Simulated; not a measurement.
# The vacancy V_N in GaN (P6_3mc) at charge +1

One charge state (+1) of a vacancy in GaN (P6_3mc), run in a cell of 72 host atoms with 1 N taken out.

Main program and level: unnamed code; plane-wave PAW DFT, r2SCAN; relaxation and single points of a defect supercell at fixed charge in a uniform background.

## Step 1: The starting structure

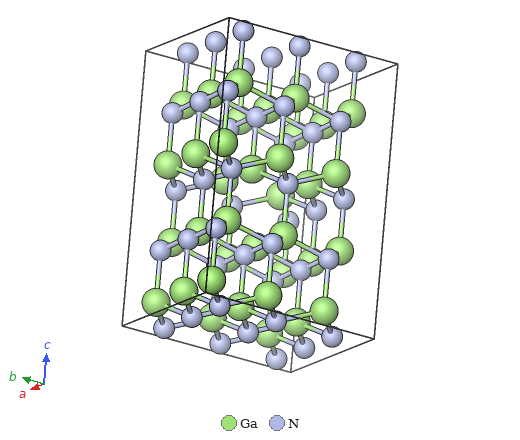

The starting structure, seen from a free direction (gallium green, nitrogen light blue). Some periodic images of atoms are drawn too.

The cell holds 71 atoms: 36 Ga and 35 N. Its edges and angles: a = 9.550 Å, b = 9.550 Å, c = 10.368 Å, α = 90.0°, β = 90.0°, γ = 120.0°. It derives from GaN (space group P6_3mc). Nearest the centre at fractional (0.556, 0.444, 0.438): Ga26 at 1.95 Å, Ga57 at 1.95 Å, Ga34 at 1.95 Å, Ga33 at 1.95 Å, N59 at 3.18 Å, N28 at 3.18 Å, N35 at 3.18 Å, N32 at 3.18 Å. The cell carries charge +1.

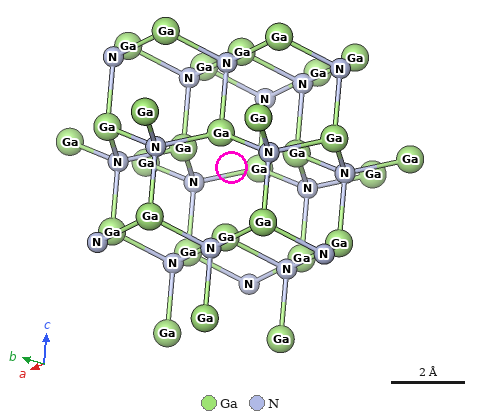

The atoms within 5 Å of the centre. A ring marks the centre wherever it is empty.

Coordinates:

```xyz
71
Lattice="9.5498 0.0000 0.0000 -4.7749 8.2704 0.0000 0.0000 0.0000 10.3677" Properties=species:S:1:pos:R:3 pbc="T T T"
Ga    1.5916    0.9189    2.5873
Ga    0.0000    1.8379    5.1792
N     1.5916    0.9189    4.5405
N     0.0000    1.8379    1.9486
Ga    1.5916    0.9189    7.7711
Ga    0.0000    1.8379   10.3630
N     1.5916    0.9189    9.7243
N     0.0000    1.8379    7.1324
Ga    0.0000    3.6757    2.5873
Ga   -1.5916    4.5947    5.1792
N     0.0000    3.6757    4.5405
N    -1.5916    4.5947    1.9486
Ga    0.0000    3.6757    7.7711
Ga   -1.5916    4.5947   10.3630
N     0.0000    3.6757    9.7243
N    -1.5916    4.5947    7.1324
Ga   -1.5916    6.4325    2.5873
Ga   -3.1833    7.3515    5.1792
N    -1.5916    6.4325    4.5405
N    -3.1833    7.3515    1.9486
Ga   -1.5916    6.4325    7.7711
Ga   -3.1833    7.3515   10.3630
N    -1.5916    6.4325    9.7243
N    -3.1833    7.3515    7.1324
Ga    4.7749    0.9189    2.5873
Ga    3.1833    1.8379    5.1792
N     4.7749    0.9189    4.5405
N     3.1833    1.8379    1.9486
Ga    4.7749    0.9189    7.7711
Ga    3.1833    1.8379   10.3630
N     4.7749    0.9189    9.7243
N     3.1833    1.8379    7.1324
Ga    3.1833    3.6757    2.5873
Ga    1.5916    4.5947    5.1792
N     1.5916    4.5947    1.9486
Ga    3.1833    3.6757    7.7711
Ga    1.5916    4.5947   10.3630
N     3.1833    3.6757    9.7243
N     1.5916    4.5947    7.1324
Ga    1.5916    6.4325    2.5873
Ga    0.0000    7.3515    5.1792
N     1.5916    6.4325    4.5405
N     0.0000    7.3515    1.9486
Ga    1.5916    6.4325    7.7711
Ga    0.0000    7.3515   10.3630
N     1.5916    6.4325    9.7243
N     0.0000    7.3515    7.1324
Ga    7.9582    0.9189    2.5873
Ga    6.3665    1.8379    5.1792
N     7.9582    0.9189    4.5405
N     6.3665    1.8379    1.9486
Ga    7.9582    0.9189    7.7711
Ga    6.3665    1.8379   10.3630
N     7.9582    0.9189    9.7243
N     6.3665    1.8379    7.1324
Ga    6.3665    3.6757    2.5873
Ga    4.7749    4.5947    5.1792
N     6.3665    3.6757    4.5405
N     4.7749    4.5947    1.9486
Ga    6.3665    3.6757    7.7711
Ga    4.7749    4.5947   10.3630
N     6.3665    3.6757    9.7243
N     4.7749    4.5947    7.1324
Ga    4.7749    6.4325    2.5873
Ga    3.1833    7.3515    5.1792
N     4.7749    6.4325    4.5405
N     3.1833    7.3515    1.9486
Ga    4.7749    6.4325    7.7711
Ga    3.1833    7.3515   10.3630
N     4.7749    6.4325    9.7243
N     3.1833    7.3515    7.1324
```

Known beforehand: the electronic dielectric constant, (5.83, 5.83, 6.02), and the static one, (10.10, 10.10, 11.19), computed on the host (DFPT, PBEsol, on the r2SCAN cell), and a cell off the functional's own equilibrium shifts the ionic part.

The cell's shortest repeat is 9.5 Å.

## Step 2: Relaxation, r2SCAN

Random displacements of about 0.05 Å break the site symmetry at the start, so that the relaxation can reach a distorted minimum if there is one. Forces are taken at one point at (¼, ¼, ¼). The cell holds 1 electron fewer than the neutral one, with a uniform background that keeps it neutral on the whole.

The input, qp1.relax/input.yaml:

```yaml
crystal:
  lattice:
    - [9.54981763, 0.0, 0.0]
    - [-4.77490882, 8.27038467, 0.0]
    - [0.0, 0.0, 10.36766323]
  atoms:
    - { symbol: Ga, position: [0.22222222, 0.11111111, 0.24955312] }
    - { symbol: Ga, position: [0.11111111, 0.22222222, 0.49955312] }
    - { symbol: "N", position: [0.22222222, 0.11111111, 0.43794688] }
    - { symbol: "N", position: [0.11111111, 0.22222222, 0.18794688] }
    - { symbol: Ga, position: [0.22222222, 0.11111111, 0.74955312] }
    - { symbol: Ga, position: [0.11111111, 0.22222222, 0.99955312] }
    - { symbol: "N", position: [0.22222222, 0.11111111, 0.93794688] }
    - { symbol: "N", position: [0.11111111, 0.22222222, 0.68794688] }
    - { symbol: Ga, position: [0.22222222, 0.44444444, 0.24955312] }
    - { symbol: Ga, position: [0.11111111, 0.55555556, 0.49955312] }
    - { symbol: "N", position: [0.22222222, 0.44444444, 0.43794688] }
    - { symbol: "N", position: [0.11111111, 0.55555556, 0.18794688] }
    - { symbol: Ga, position: [0.22222222, 0.44444444, 0.74955312] }
    - { symbol: Ga, position: [0.11111111, 0.55555556, 0.99955312] }
    - { symbol: "N", position: [0.22222222, 0.44444444, 0.93794688] }
    - { symbol: "N", position: [0.11111111, 0.55555556, 0.68794688] }
    - { symbol: Ga, position: [0.22222222, 0.77777778, 0.24955312] }
    - { symbol: Ga, position: [0.11111111, 0.88888889, 0.49955312] }
    - { symbol: "N", position: [0.22222222, 0.77777778, 0.43794688] }
    - { symbol: "N", position: [0.11111111, 0.88888889, 0.18794688] }
    - { symbol: Ga, position: [0.22222222, 0.77777778, 0.74955312] }
    - { symbol: Ga, position: [0.11111111, 0.88888889, 0.99955312] }
    - { symbol: "N", position: [0.22222222, 0.77777778, 0.93794688] }
    - { symbol: "N", position: [0.11111111, 0.88888889, 0.68794688] }
    - { symbol: Ga, position: [0.55555556, 0.11111111, 0.24955312] }
    - { symbol: Ga, position: [0.44444444, 0.22222222, 0.49955312] }
    - { symbol: "N", position: [0.55555556, 0.11111111, 0.43794688] }
    - { symbol: "N", position: [0.44444444, 0.22222222, 0.18794688] }
    - { symbol: Ga, position: [0.55555556, 0.11111111, 0.74955312] }
    - { symbol: Ga, position: [0.44444444, 0.22222222, 0.99955312] }
    - { symbol: "N", position: [0.55555556, 0.11111111, 0.93794688] }
    - { symbol: "N", position: [0.44444444, 0.22222222, 0.68794688] }
    - { symbol: Ga, position: [0.55555556, 0.44444444, 0.24955312] }
    - { symbol: Ga, position: [0.44444444, 0.55555556, 0.49955312] }
    - { symbol: "N", position: [0.44444444, 0.55555556, 0.18794688] }
    - { symbol: Ga, position: [0.55555556, 0.44444444, 0.74955312] }
    - { symbol: Ga, position: [0.44444444, 0.55555556, 0.99955312] }
    - { symbol: "N", position: [0.55555556, 0.44444444, 0.93794688] }
    - { symbol: "N", position: [0.44444444, 0.55555556, 0.68794688] }
    - { symbol: Ga, position: [0.55555556, 0.77777778, 0.24955312] }
    - { symbol: Ga, position: [0.44444444, 0.88888889, 0.49955312] }
    - { symbol: "N", position: [0.55555556, 0.77777778, 0.43794688] }
    - { symbol: "N", position: [0.44444444, 0.88888889, 0.18794688] }
    - { symbol: Ga, position: [0.55555556, 0.77777778, 0.74955312] }
    - { symbol: Ga, position: [0.44444444, 0.88888889, 0.99955312] }
    - { symbol: "N", position: [0.55555556, 0.77777778, 0.93794688] }
    - { symbol: "N", position: [0.44444444, 0.88888889, 0.68794688] }
    - { symbol: Ga, position: [0.88888889, 0.11111111, 0.24955312] }
    - { symbol: Ga, position: [0.77777778, 0.22222222, 0.49955312] }
    - { symbol: "N", position: [0.88888889, 0.11111111, 0.43794688] }
    - { symbol: "N", position: [0.77777778, 0.22222222, 0.18794688] }
    - { symbol: Ga, position: [0.88888889, 0.11111111, 0.74955312] }
    - { symbol: Ga, position: [0.77777778, 0.22222222, 0.99955312] }
    - { symbol: "N", position: [0.88888889, 0.11111111, 0.93794688] }
    - { symbol: "N", position: [0.77777778, 0.22222222, 0.68794688] }
    - { symbol: Ga, position: [0.88888889, 0.44444444, 0.24955312] }
    - { symbol: Ga, position: [0.77777778, 0.55555556, 0.49955312] }
    - { symbol: "N", position: [0.88888889, 0.44444444, 0.43794688] }
    - { symbol: "N", position: [0.77777778, 0.55555556, 0.18794688] }
    - { symbol: Ga, position: [0.88888889, 0.44444444, 0.74955312] }
    - { symbol: Ga, position: [0.77777778, 0.55555556, 0.99955312] }
    - { symbol: "N", position: [0.88888889, 0.44444444, 0.93794688] }
    - { symbol: "N", position: [0.77777778, 0.55555556, 0.68794688] }
    - { symbol: Ga, position: [0.88888889, 0.77777778, 0.24955312] }
    - { symbol: Ga, position: [0.77777778, 0.88888889, 0.49955312] }
    - { symbol: "N", position: [0.88888889, 0.77777778, 0.43794688] }
    - { symbol: "N", position: [0.77777778, 0.88888889, 0.18794688] }
    - { symbol: Ga, position: [0.88888889, 0.77777778, 0.74955312] }
    - { symbol: Ga, position: [0.77777778, 0.88888889, 0.99955312] }
    - { symbol: "N", position: [0.88888889, 0.77777778, 0.93794688] }
    - { symbol: "N", position: [0.77777778, 0.88888889, 0.68794688] }
  host:
    repeats: [3, 3, 2]
    atoms:
      - { symbol: Ga, position: [0.66666667, 0.33333333, 0.49910624] }
      - { symbol: Ga, position: [0.33333333, 0.66666667, 0.99910624] }
      - { symbol: "N", position: [0.66666667, 0.33333333, 0.87589376] }
      - { symbol: "N", position: [0.33333333, 0.66666667, 0.37589376] }
total_charge: 1
basis:
  ecutwfc: 500
  xc_grid: 2
hamiltonian:
  xc: r2scan
  pseudopotentials: { kind: paw, paw: { folder: soft_1 } }
kpoints:
  mp_grid: { grid: [1, 1, 1], shift: [0.25, 0.25, 0.25] }
scf:
  occupations: { method: fixed }
  max_iter: 100
output:
  forces: true
  charged_corrections:
    epsilon: [5.83, 5.83, 6.02]
    static_epsilon: [10.1, 10.1, 11.19]
    defect_position: [0.555556, 0.444444, 0.437947]
relax:
  f_tol: 0.02
  max_steps: 80
  random_displacement: { amplitude: 0.05, seed: 2139 }
checkpoint:
  write: "../qp1.relax.run"
  compress: false
  write_wavefunctions: true
  write_every: 100000
```

Started as:

```console
$ dft run input.yaml --threads 8 --pin off --max-ram 15073MiB --backend cpu --events-out ev --progress --plain --runs-dir out
```

Numbers of over 12 decimals in the logs are rounded to 6 here.

Output:

```text
[... repeated set-up lines and file paths are left out, and long positions are rounded to six places ...]
Engine: dft, aarch64-unknown-linux-gnu
Pseudopotentials: kind: paw
Pseudopotential: Ga, paw, valence charge 13, recommended cutoff 500 eV (meta_gga), soft_1/Ga.paw
Pseudopotential: N, paw, valence charge 5, recommended cutoff 500 eV (meta_gga), soft_1/N.paw
Functional definition: r2SCAN
  parameter k0 = 0.174
  parameter k1 = 0.065
  parameter a1 = 4.9479
  exchange = r2scan_x(k0 = k0, k1 = k1, a1 = a1)
  correlation = r2scan_c
Crystal: 71 atoms, lattice volume = 818.845 Å³
Basis set: ecut = 500 eV, 20899 PW (Γ), exchange–correlation on 144×144×160 points (8 copies of the dense FFT grid, shifted against one another)
Bands: 392, of which v1, the nominal top of the filled ones, is band 321 counted from 1 (320 counted from 0)
Symmetry: 1 space group operations
k-points: 1
Non-local potential: Ga, projectors of the file, l = 0: 2, l = 1: 2, l = 2: 3, l = 3: 1
Non-local potential: N, projectors of the file, l = 0: 2, l = 1: 2, l = 2: 1
PAW form: soft (Blöchl's): semilocal exchange-correlation on the pseudo side does not see the compensation charge
PAW frozen core: Ga, regenerated for the run's functional (the file was generated under x = pbe(κ = 0.804, μ = 0.219515), c = pbe(β = 0.066725))
PAW frozen core: N, regenerated for the run's functional (the file was generated under x = pbe(κ = 0.804, μ = 0.219515), c = pbe(β = 0.066725))
PAW one-centre angular grid: Ga, 590 points (default); XC on 160 Gauss nodes
PAW one-centre angular grid: N, 302 points (default); XC on 160 Gauss nodes
Initial density: superposition of atomic densities (chi_scale 0.1, normalization cell, long waves kept (reshape's long-wave potential 0.27 eV rms))
Initial wavefunctions: pseudopotential atomic-orbital guess
Functional: x = r2scan, c = r2scan; τ floored in thin density (d = 2e-4 eV/Å³)
SCF iter   1: F=—  HF=-149990.467155 eV  |F-HF|=—  |Δ(HF+E_count)|=         —  Δρ=1.18e-1  dr2=8.89e1  dr2_τ=9.83e0  ethr=3.10e-3  ⟨swp⟩=4.0  Hψ=1020  notcnv=0  defer=67
preconditioner: auto → Resta (q_TF=auto, 2.620 Å⁻¹)  ε∞=4.4  [insulator: Δε(μ)=3.100 eV  Ē_g=17.913 eV  n_scr=236 (ndim 8)  ℏωp=32.9 eV  f_vac=0.000  ε∞_Penn≈4.4]
SCF iter   2: F=—  HF=-149971.310396 eV  |F-HF|=—  |Δ(HF+E_count)|=    1.92e1  Δρ=5.21e-2  dr2=1.22e1  dr2_τ=1.32e0  ethr=3.10e-3  ⟨swp⟩=3.0  Hψ=756  notcnv=0  defer=67
SCF iter   3: F=—  HF=-149972.298229 eV  |F-HF|=—  |Δ(HF+E_count)|=   9.88e-1  Δρ=1.80e-2  dr2=2.04e0  dr2_τ=1.39e-1  ethr=1.90e-3  ⟨swp⟩=2.0  Hψ=328  notcnv=0  defer=68
SCF iter   4: F=—  HF=-149972.168671 eV  |F-HF|=—  |Δ(HF+E_count)|=   1.30e-1  Δρ=3.84e-3  dr2=7.84e-2  dr2_τ=3.87e-3  ethr=3.18e-4  ⟨swp⟩=3.0  Hψ=648  notcnv=0  defer=69
SCF iter   5: F=—  HF=-149972.221660 eV  |F-HF|=—  |Δ(HF+E_count)|=   5.30e-2  Δρ=1.73e-3  dr2=2.33e-2  dr2_τ=2.48e-3  ethr=1.22e-5  ⟨swp⟩=3.0  Hψ=650  notcnv=0  defer=69
SCF iter   6: F=—  HF=-149972.211517 eV  |F-HF|=—  |Δ(HF+E_count)|=   1.01e-2  Δρ=3.54e-4  dr2=1.07e-3  dr2_τ=3.30e-5  ethr=3.63e-6  ⟨swp⟩=2.0  Hψ=648  notcnv=0  defer=69
SCF iter   7: F=—  HF=-149972.212471 eV  |F-HF|=—  |Δ(HF+E_count)|=   9.53e-4  Δρ=1.27e-4  dr2=1.18e-4  dr2_τ=1.07e-5  ethr=1.67e-7  ⟨swp⟩=2.0  Hψ=713  notcnv=0  defer=68
SCF iter   8: F=—  HF=-149972.212494 eV  |F-HF|=—  |Δ(HF+E_count)|=   2.29e-5  Δρ=6.58e-5  dr2=3.41e-5  dr2_τ=3.36e-6  ethr=1.83e-8  ⟨swp⟩=2.0  Hψ=646  notcnv=0  defer=68
SCF iter   9: F=-149972.212491 eV  HF=-149972.212491 eV  |F-HF|=5.91e-7  |Δ(HF+E_count)|=   2.05e-6  Δρ=1.66e-5  dr2=2.27e-6  dr2_τ=1.34e-7  ethr=1.56e-9  ⟨swp⟩=4.0  Hψ=1264  notcnv=0
SCF 1 converged in 9 iterations: F = -149972.212491 eV  dr2 = 2.27e-6
  greatest PAW one-centre occupation: 0.994 electrons in one spin orbital (limit 2), on the Ga atom at site 44 (counted from 0), in its partial waves of l = 2
relax step   1: F+E_penalty+E_count = -149972.21249087 eV  Δ(F+E_penalty+E_count) = +0.000e0 eV  max|allowed force component| = 1.692e0 eV/Å  Δτ_max = 0.0000 Å  (9 SCF iters, dr2 threshold 1.00e-5 eV, accepted)
[...]
relax step   2: F+E_penalty+E_count = -149973.76538707 eV  Δ(F+E_penalty+E_count) = -1.553e0 eV  max|allowed force component| = 7.993e-1 eV/Å  Δτ_max = 0.0840 Å  (6 SCF iters, dr2 threshold 1.00e-4 eV, accepted)
relax step   3: F+E_penalty+E_count = -149974.25318347 eV  Δ(F+E_penalty+E_count) = -4.878e-1 eV  max|allowed force component| = 8.826e-2 eV/Å  Δτ_max = 0.0435 Å  (6 SCF iters, dr2 threshold 3.99e-5 eV, accepted)
relax step   4: F+E_penalty+E_count = -149974.25391964 eV  Δ(F+E_penalty+E_count) = -7.362e-4 eV  max|allowed force component| = 3.963e-2 eV/Å  Δτ_max = 0.0285 Å  (7 SCF iters, dr2 threshold 4.87e-7 eV, accepted)
relax step   5: F+E_penalty+E_count = -149974.25608250 eV  Δ(F+E_penalty+E_count) = -2.163e-3 eV  max|allowed force component| = 2.497e-2 eV/Å  Δτ_max = 0.0131 Å  (7 SCF iters, accepted)
[...]
relax step   6: F+E_penalty+E_count = -149974.25636310 eV  Δ(F+E_penalty+E_count) = -2.806e-4 eV  max|allowed force component| = 1.461e-2 eV/Å  Δτ_max = 0.0083 Å  (6 SCF iters, accepted)
NSCF: frozen V_eff on 1 k-points
the band table was solved once a step of the walk had ended and its energy, with any forces and stress, was formed, with the checks that follow a solve (1494 applications of the Hamiltonian). They found nothing against the state; [...]
iter 1 solved again at ethr=7.69e-12 eV; its pass at ethr=3.10e-3 eV (dr2=4.94e-8 eV) is discarded
SCF iter   1: F=—  HF=-149974.256363 eV  |F-HF|=—  |Δ(HF+E_count)|=         —  Δρ=2.61e-6  dr2=4.92e-8  dr2_τ=3.46e-9  ethr=7.69e-12  ⟨swp⟩=1.0  Hψ=1088  notcnv=0
SCF iter   2: F=-149974.256363 eV  HF=-149974.256363 eV  |F-HF|=1.29e-8  |Δ(HF+E_count)|=   1.06e-8  Δρ=1.50e-6  dr2=1.50e-8  dr2_τ=5.16e-10  ethr=7.67e-12  ⟨swp⟩=4.0  Hψ=1056  notcnv=0
SCF 7 converged in 2 iterations: F = -149974.256363 eV  dr2 = 1.50e-8
NSCF: frozen V_eff on 1 k-points
the band table was solved once a step of the walk had ended and its energy, with any forces and stress, was formed, with the checks that follow a solve (1101 applications of the Hamiltonian). They found nothing against the state; [...]
SCF converged after 2 iterations
Free energy (F): -149974.256363 eV
Harris-Foulkes:  -149974.256363 eV  (|F-HF|=1.29e-8)
Internal energy: -149974.256363 eV  (E = F + TS)
E sigma→0 (E₀):  -149974.256363 eV
Fermi energy:    9.280292 eV
--- Per-component energies (eV) ---
  E_band       = -626.233241
  E_kinetic    = 8506.427773
  E_local      = -51224.125881  (includes V_loc(G=0)·N_el)
  E_nonlocal   = -1948.687570
  E_hartree    = 32478.005286
  E_xc         = -4099.449426
  E_vxc        = -4939.861291  (∫ρ·V_xc dr)
  E_paw        = -76955.023022  (= ΣΔE_a)
  E_vpaw       = -16245.067415  (= ΣTr[D̂ρ^β])
  E_aug_tail   = 0.000868  (compensation charges beyond the density's cutoff)
  E_vtau       = 269.070234  (kinetic-family band-sum trace: ∫τ·v_τ [+ j·A + Jᵃ·Aᵃ] dr)
  E_ewald      = -56706.859272
  E_core_change = -24.545120  (= ΣΔE_core)
  E_smearing   = -0.000000  (= −TS)
  E_closure    = -0.000000  (closes the sum)
  E_deformation_potential = 17.959546  (in the stress; not in F)
  Σ components = -149974.256363   (vs F -149974.256363, Δ=0.00e0)
--- Forces (eV/Å), atoms counted from 1 ---
  atom   1  Ga    -0.00350050     0.00237890    -0.00434617
  atom   2  Ga    -0.00057225     0.00711563     0.00102931
  [... 23 atoms left out ...]
  atom  26  Ga    -0.00271785     0.00192531    -0.00162408
  [... 1 atom left out ...]
  atom  28  N     -0.00033355    -0.00064597    -0.00569935
  [... 3 atoms left out ...]
  atom  32  N      0.00194245    -0.00467140     0.00447607
  atom  33  Ga     0.00283884     0.00101542    -0.00944079
  atom  34  Ga    -0.01462042    -0.00002970     0.00549047
  atom  35  N     -0.00024877    -0.00106742     0.00468215
  [... 3 atoms left out ...]
  atom  39  N     -0.00094065     0.00156709    -0.00064168
  [... 17 atoms left out ...]
  atom  57  Ga     0.00490218     0.00117023    -0.00124618
  [... 1 atom left out ...]
  atom  59  N     -0.00086786    -0.00175543     0.00139494
  [... 3 atoms left out ...]
  atom  63  N      0.00376458     0.00004281     0.00215866
  [... 8 atoms left out ...]
  max |Σ_I F_I| component: 6.96e-3 eV/Å
--- Charged-cell corrections in eV (Makov–Payne, q = +1.000 e, ε = [10.100, 10.100, 11.190]) ---
  F (periodic)     = -149974.256363  (uncorrected; the corrections below are reported, never added to it)
  E_corr1          = +0.209877  (monopole, q²α_M/2ε̄L, of the cell on which ε is isotropic)
  F Makov-Payne    = -149974.046486  (F + E_corr1; no measured alignment; for a localised charge, not one spread in a band: unchecked)
  no potential alignment in this run, which stands beside a crystal: run the host's input off dft write-host-input, and read the two finished runs by dft place-levels (neither reads a slab, a wire or a sheet, whose cell leaves a vacuum)
--- Band table (eV) ---
  k-point 0: bands = ["-7.1977", "-7.0028", "-6.9887", "-6.9165", [... 384 left out ...] "18.3581", "18.3735", "18.4941", "18.7381"]
--- Relaxed structure (6 steps of the walk, 6 accepted, 0 SCFs on fresh bases) ---
  F+E_penalty+E_count = -149974.25636310 eV   max|allowed force component| = 1.461e-2 eV/Å
  atoms:
    - { symbol: Ga, position: [0.221469, 0.110695, 0.249103] }
    - { symbol: Ga, position: [0.110662, 0.221897, 0.499787] }
    [... 23 atoms left out ...]
    - { symbol: Ga, position: [0.443352, 0.219906, 0.500007] }
    [... 1 atom left out ...]
    - { symbol: N, position: [0.445046, 0.223045, 0.189939] }
    [... 3 atoms left out ...]
    - { symbol: N, position: [0.445478, 0.223921, 0.686437] }
    - { symbol: Ga, position: [0.555642, 0.444793, 0.246566] }
    - { symbol: Ga, position: [0.444643, 0.556032, 0.499059] }
    - { symbol: N, position: [0.444972, 0.555518, 0.189220] }
    [... 3 atoms left out ...]
    - { symbol: N, position: [0.445539, 0.555115, 0.686277] }
    [... 17 atoms left out ...]
    - { symbol: Ga, position: [0.780654, 0.557269, 0.499999] }
    [... 1 atom left out ...]
    - { symbol: N, position: [0.777432, 0.555433, 0.189995] }
    [... 3 atoms left out ...]
    - { symbol: N, position: [0.776772, 0.555147, 0.686521] }
    [... 8 atoms left out ...]
```

It took 93 s on 8 threads of Arm Neoverse V2, shared host; peak memory 2.7 GiB.

Step by step:

```tsv
step	energy less that of the first step (eV)	largest force component (eV/Å)
1	0.0000	1.6920
2	-1.5529	0.7993
3	-2.0407	0.0883
4	-2.0414	0.0396
5	-2.0436	0.0250
6	-2.0439	0.0146
```

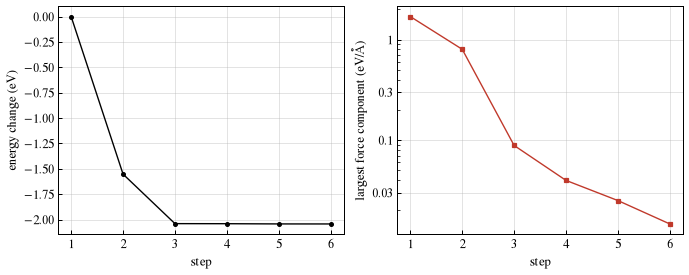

Energy and largest force along the relaxation.

The atoms that moved most (Å, from the sites as typed, ahead of the random displacement, the mean shift of all atoms taken out):

```tsv
atom	dx	dy	dz	length
Ga33	-0.002	0.001	-0.028	0.028
N59	-0.004	-0.003	0.025	0.025
N28	0.000	0.005	0.024	0.024
Ga57	0.018	0.012	0.008	0.023
Ga26	-0.001	-0.021	0.008	0.023
N39	0.011	-0.006	-0.014	0.019
N35	0.004	-0.002	0.017	0.017
N32	0.000	0.012	-0.012	0.017
```

The largest force component ends at 0.0146 eV/Å, within the tolerance of 0.02 eV/Å. The energy fell by 2.04 eV, counted from the randomly displaced start.

The atoms nearest to the centre after the run:

```tsv
atom	distance (Å)
Ga34	1.946
Ga26	1.965
Ga57	1.970
Ga33	1.984
N39	3.156
N32	3.156
N28	3.157
N59	3.158
N63	3.161
N35	3.164
N27	3.169
N11	3.169
N3	3.171
N58	3.171
N42	3.173
N66	3.177
```

(Continued in part 2 of 2.)

[Logs are printed without paths, hosts, clocks, repeated set-up lines and the standing remarks that a program may print on its own settings, such as how far it seeks lower states.]

[Hosts, paths, dates, database ids (printed as entryN), source tags and the programs' standing remarks are cut or masked in the printed files.]

[A defect's name tells the site on which it was built; relaxed atoms can leave that site.]

[For some hosts the program warned that the k-mesh of the response run may be too coarse for force constants and the static dielectric constant; such warnings are not shown here.]
